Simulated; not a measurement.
**A series of single points on RbCaH3**

System: RbCaH3 (Cmmm, 5 atoms in the cell).
Method: DFT PBE, scalar-relativistic, plane waves, PAW, no spin polarisation.

The 5 runs differ only in the geometry, by a strain of the cell at fixed fractional positions. Against run 3, the strain is εxx = 0.04 η, εxz = 0.78 η and εzz = η. The structure derives from an entry of the Crystallography Open Database.

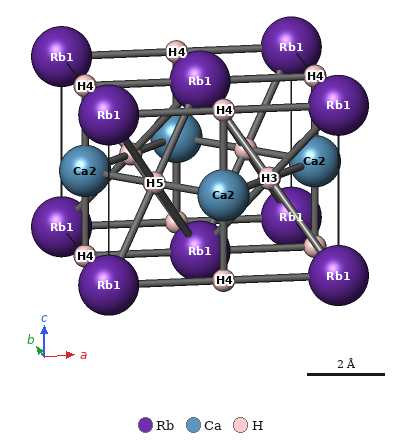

Figure 1. The structure of run 3 (ball-and-stick view of the cell 2 times as large as that of the calculation, set on its symmetry axes, seen slightly off an axis; atoms are numbered from 1 in the order of the input).

**Input of run 3**
```yaml
crystal:
  lattice:
    - [4.5402975547, 0.0, -0.2497163655]
    - [0.0, 4.5402975547, 0.0]
    - [-0.2497163655, 0.0, 4.5402975547]
  atoms:
    - { symbol: Rb, position: [0.0, 0.0, 0.0] }
    - { symbol: Ca, position: [0.5, 0.5, 0.5] }
    - { symbol: H, position: [0.0, 0.5, 0.5] }
    - { symbol: H, position: [0.5, 0.0, 0.5] }
    - { symbol: H, position: [0.5, 0.5, 0.0] }
basis:
  ecutwfc: 520.0
kpoints:
  mp_grid: { grid: [6, 6, 6] }
hamiltonian:
  xc: pbe
scf:
  occupations: { method: gaussian, width: 0.05 }
output:
  forces: true
  stress: true
  eigenvalues: true
```

Command:
```bash
dft run input.yaml --threads 1 --pin off --max-ram 2048MiB --backend cpu --events-out ev --progress --plain --runs-dir out
```

Run 4 differs from it as follows:
```diff
-    - [4.5402975547, 0.0, -0.2497163655]
+    - [4.5402975547, 0.0, -0.1248581828]
-    - [-0.2497163655, 0.0, 4.5402975547]
+    - [-0.1248581828, 0.0, 4.6992079691]
```

**Results, with one run withheld**

```csv
run,strain parameter η (%),"free energy per atom, from the lowest run given (meV)",pressure (GPa),gap on the mesh (eV)
1,−7.3247,66.52,2.70,2.34
2,−3.6623,23.44,1.19,2.69
3,0.0000,0.89,0.08,2.96
4,3.6623,?,?,?
5,7.3247,0.00,−1.33,3.27
```

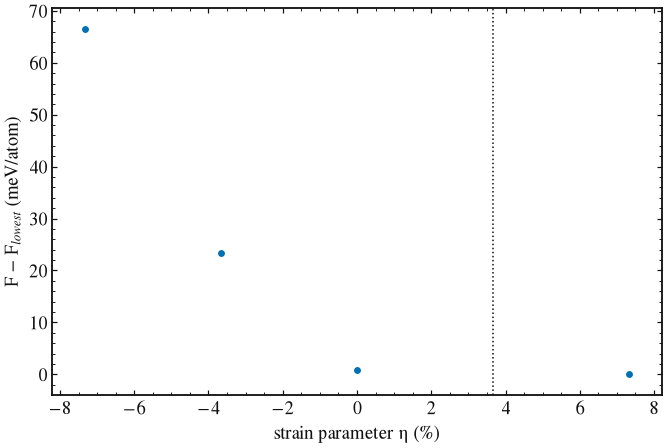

Figure 2. Free energy per atom of the runs given; the dotted line marks run 4.

Estimate the energy of run 4 from the others.

A quadratic polynomial in the coordinate, fitted to the 4 runs given, misses them by at most 1.26 meV per atom. With x = η + 0.9156, it reads F = 4.5784 − 5.6295 x + 0.61806 x² (meV per atom). At run 4 it gives −8.24 meV per atom, and the run itself gives −5.72. The fit has its minimum at η = 3.6386 %. So low a polynomial doesn't follow these energies more closely. The gap on the mesh goes, without turning, from 2.34 eV in run 1 to 3.27 eV in run 5; run 4 has 3.17 eV. These are gaps of this functional on this mesh, which can miss the band edges; they aren't the measured gap.

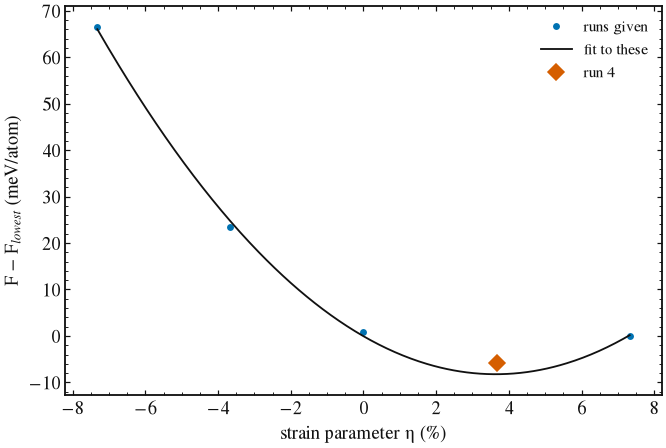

Figure 3. The fit and the withheld run.

**Output, shortened to warnings, some set-up lines, iterations and results (run 4)**
```
Basis set: ecut = 520 eV, 2611 PW (Γ), exchange–correlation on 72×72×72 points (8 copies of the dense FFT grid, shifted against one another)
Symmetry: 4 space group operations
k-points: 80 of 216
Initial density: superposition of atomic densities (neutral atoms: chi_scale 0, normalization atom), corrected by the library's trained network
[...]
SCF iter   1: F=—  HF=-5133.722252 eV  |F-HF|=—  |Δ(HF+E_count)|=         —  Δρ=8.86e-4  dr2=1.12e-3  ethr=1.77e-3  ⟨swp⟩=8.1  Hψ=8829  notcnv=0
SCF iter   2: F=—  HF=-5133.722553 eV  |F-HF|=—  |Δ(HF+E_count)|=   3.01e-4  Δρ=4.75e-4  dr2=2.61e-4  ethr=5.10e-6  ⟨swp⟩=2.5  Hψ=2743  notcnv=0  defer=8
SCF iter   3: F=—  HF=-5133.722581 eV  |F-HF|=—  |Δ(HF+E_count)|=   2.82e-5  Δρ=9.83e-5  dr2=9.42e-6  ethr=1.19e-6  ⟨swp⟩=2.3  Hψ=1561  notcnv=0
SCF iter   4: F=—  HF=-5133.722596 eV  |F-HF|=—  |Δ(HF+E_count)|=   1.49e-5  Δρ=1.82e-5  dr2=3.95e-7  ethr=4.28e-8  ⟨swp⟩=2.2  Hψ=1588  notcnv=0
SCF iter   5: F=-5133.722597 eV  HF=-5133.722597 eV  |F-HF|=2.99e-8  |Δ(HF+E_count)|=   3.15e-7  Δρ=4.09e-6  dr2=2.09e-8  ethr=1.80e-9  ⟨swp⟩=2.2  Hψ=1933  notcnv=0
SCF iter   6: F=-5133.722597 eV  HF=-5133.722597 eV  |F-HF|=1.15e-9  |Δ(HF+E_count)|=   3.58e-8  Δρ=1.09e-6  dr2=9.28e-10  ethr=9.49e-11  ⟨swp⟩=2.4  Hψ=4681  notcnv=0
SCF 1 converged in 6 iterations: F = -5133.722597 eV  dr2 = 9.28e-10
SCF converged after 6 iterations
Free energy (F): -5133.722597 eV
Harris-Foulkes:  -5133.722597 eV  (|F-HF|=1.15e-9)
Internal energy: -5133.722597 eV  (E = F + TS)
E sigma→0 (E₀):  -5133.722597 eV
Fermi energy:    3.493433 eV
--- Per-component energies (eV) ---
  E_band       = -266.065376
  E_kinetic    = 509.693974
  E_local      = -1435.629546  (includes V_loc(G=0)·N_el)
  E_nonlocal   = 240.552143
  E_hartree    = 432.782166
  E_xc         = -295.007193
  E_vxc        = -343.110298  (∫ρ·V_xc dr)
  E_paw        = -3477.652872  (= ΣΔE_a)
  E_vpaw       = -103.134880  (= ΣTr[D̂ρ^β])
  E_aug_tail   = -0.000908  (compensation charges beyond the density's cutoff)
  E_ewald      = -1108.460361
  E_smearing   = -0.000000  (= −TS)
  E_closure    = 0.000000  (closes the sum)
  Σ components = -5133.722597   (vs F -5133.722597, Δ=0.00e0)
--- Forces (eV/Å), atoms counted from 1 ---
  atom   1  Rb    -0.00000000     0.00000000    -0.00000000
  atom   2  Ca     0.00000000     0.00000000     0.00000000
  atom   3  H      0.00000000     0.00000000    -0.00000000
  atom   4  H      0.00000000     0.00000000     0.00000000
  atom   5  H      0.00000000     0.00000000     0.00000000
  max |Σ_I F_I| component: 2.67e-29 eV/Å
--- Stress (GPa, compression-positive) ---
       -0.348509      -0.000000       0.946091
       -0.000000      -0.339083       0.000000
        0.946091       0.000000      -1.519941
  P = ⅓ Tr σ = -0.7358 GPa (-7.358 kbar)
```

Cost: 5 timed runs behind this (PBE single point; inputs of 5 atoms) took 5.6 to 10 s of wall time each (median 8.8 s), on one thread of Arm Neoverse V1. The hosts were shared with other jobs. The program was a development build.
